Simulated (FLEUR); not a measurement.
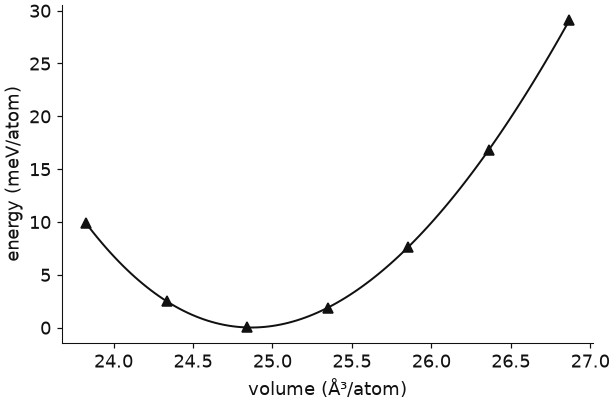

The picture above shows the energy against volume for SbAs, space group R-3m (No. 166).

The given structure:
```
CELL_PARAMETERS angstrom
2.01275 1.16206 3.61233
-2.01275 1.16206 3.61233
0.00000 -2.32412 3.61233
ATOMIC_POSITIONS crystal
Sb 0.50000 0.50000 0.50000
As 0.00000 0.00000 0.00000
```

How it was computed, with FLEUR MaX-R8.1 (later development tree): all-electron LAPW DFT, no spin polarisation; energies at scaled volumes of the given cell, shape and fractions fixed, counted from the fit's minimum, third-order Birch-Murnaghan fit. Level: PBE.

k mesh 8×8×8; occupations Fermi–Dirac; smearing width 0.05 eV; potentials all electron; program settings basis FLAPW, kmax 3.8 1/bohr.

### What equilibrium volume and bulk modulus follow from the curve?

A third-order Birch–Murnaghan fit gives V0 = 24.87 Å³/atom, B0 = 67 GPa and B′ = 4.7.

Caveats: shape and atomic fractions are frozen while scaling, which makes layered, chain and framework solids too stiff.
